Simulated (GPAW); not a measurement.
# O K edge of Li2O (Fm-3m): cell size and cost

How large a supercell does the O K edge of Li2O (Fm-3m) need, and what does it cost? The absorber has 8 Li at 2.00 Å (cubic, site symmetry m-3m).

The runs were made apart and are set side by side; the one with the holes farthest apart serves as the reference. All curves get a further Gaussian of 1.5 eV full width, so that line shapes and meshes matter less.

## (1) Cost and result by level

| run | hole distance (Å) | k mesh | core time | raw zero (eV) | zero less the added terms (eV) | r.m.s. from the reference after the best shift (%) |
| --- | --- | --- | --- | --- | --- | --- |
| GPAW PBE, 18 atoms | 5.6 | 5×4×5 | 6.5 min | 540.5 | 531.6 | 5 |
| GPAW PBE, 24 atoms | 6.5 | 4×4×4 | 4.1 min | 540.2 | 531.2 | - |

Times are from shared hosts. The zero: total-energy differences plus the lowest empty eigenvalue of the charged cell, less 8.9 eV, the free-atom term for the hole's spin; uncertain by a few eV.

```
E (eV)  GPAW PBE, 18 atoms  GPAW PBE, 24 atoms
  -2.0                0.00                0.00
  -0.5                0.07                0.04
   1.0                1.03                0.77
   2.5                1.72                1.95
   4.0                0.46                0.69
   5.5                1.35                0.87
   7.0                2.96                2.80
   8.5                1.67                2.22
  10.0                0.43                0.53
  11.5                0.24                0.19
  13.0                0.41                0.34
  14.5                0.40                0.42
  16.0                0.56                0.51
  17.5                0.89                0.86
  19.0                0.97                0.96
  20.5                1.17                1.11
  22.0                1.02                1.13
  23.5                0.58                0.70
  25.0                0.42                0.44
  26.5                0.45                0.41
  28.0                0.52                0.48
  29.5                0.56                0.55
```

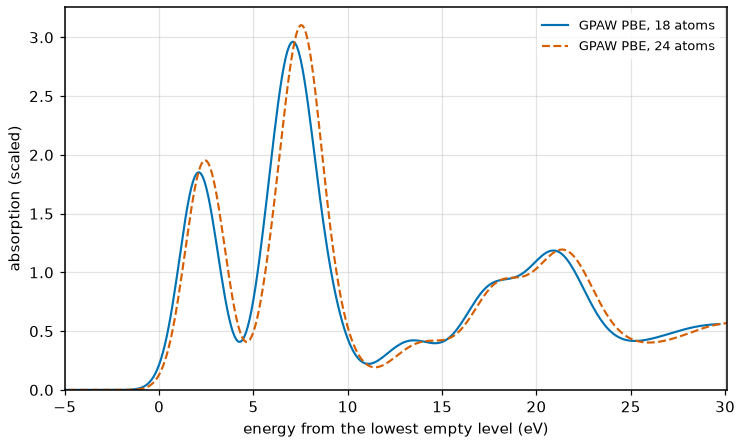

The spectra after the common broadening.

## (2) Reading

The smallest cell differs from the reference by 5 % r.m.s. after a shift of 0.4 eV, so it already gives the shape. Its highest intensity below 16 eV lies at 7.1 eV against 7.5 eV. Whether the reference itself is converged wasn't tested.

 Lifetime broadening is put in by hand, and intensities beyond about 20 eV depend on it. Meshes are coarse enough for small ripples in Li2O (Fm-3m) and Li2O (Fm-3m). Some cells keep the holes under 6.5 Å apart, so shapes are probably not fully converged. The structures are entries of the Crystallography Open Database, used as given.

Measured cost of this study's runs, whether or not they are used above (GPAW, PBE, Li2O, cutoff 500 eV), on shared hosts:

| run | atoms | k-mesh | spectrum's k-mesh | empty bands | core hole | hardware | wall time |
| --- | --- | --- | --- | --- | --- | --- | --- |
| SCF | 3 | 9×9×9 | – | – | – | 4 MPI ranks of Arm Neoverse V2 | 3.2 s |
| SCF | 24 | 4×4×4 | – | – | – | 4 MPI ranks of Arm Neoverse V2 | 17 s |
| core-level spectrum | 24 | 4×4×4 | 4×4×4 | 119 | FCH | 4 MPI ranks of Arm Neoverse V2 | 61 s |
| SCF | 12 | 4×4×4 | – | – | – | 4 MPI ranks of Arm Neoverse V2 | 5.5 s |
| SCF | 3 | 9×9×9 | – | – | – | 4 MPI ranks of Arm Neoverse V1 | 4.7 s |
| SCF | 18 | 4×4×4 | – | – | – | 4 MPI ranks of Arm Neoverse V1 | 21 s |
| core-level spectrum | 18 | 4×4×4 | 5×4×5 | 90 | FCH | 4 MPI ranks of Arm Neoverse V1 | 97 s |

[Logs are printed without paths, hosts, clocks, repeated set-up lines and the standing remarks that a program may print on its own settings, such as how far it seeks lower states.]

[Hosts, paths, dates, database ids (printed as entryN), source tags and the programs' standing remarks are cut or masked in the printed files.]
